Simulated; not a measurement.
# Heat capacity of cubic BN from its phonons

BN in the cubic space group F4̄3m, a = 3.623 Å. The phonons behind the curve were computed with PBE by linear response on a 4 × 4 × 4 mesh of wavevectors (a plane-wave cutoff of 1143 eV and 12 × 12 × 12 k-points).

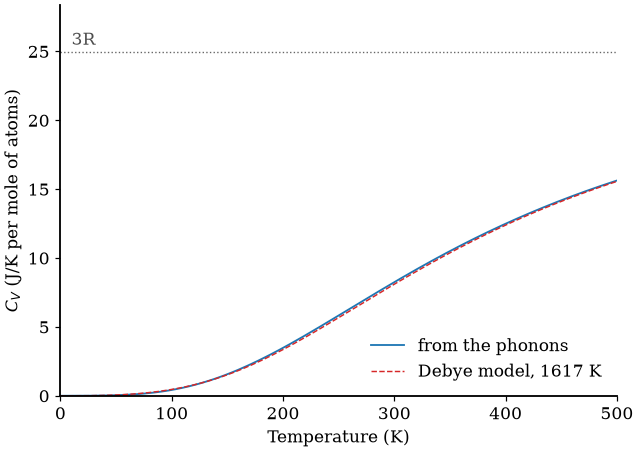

At 300 K the heat capacity is 8.2 J/K per mole of atoms, 33 % of the classical 3R = 24.9. It passes half of the classical value at 399 K. The highest phonon frequency is 1266 cm⁻¹, which corresponds to 1821 K: far below that temperature the stiffest modes are hardly excited. The dashed line is a Debye model with 1617 K, taken from the second moment of the spectrum. It departs most near 262 K, where it is 0.2 J/K lower than the sum over the computed modes. The calculation is harmonic and at constant volume, so a measured heat capacity at constant pressure lies somewhat higher at high temperature.

Measured cost: 70 s on 4 threads of Arm Neoverse V2, shared host (DFPT phonons, PBE, BN, 2 atoms, k-mesh 12×12×12, cutoff 1142.9 eV, q-mesh 4×4×4).
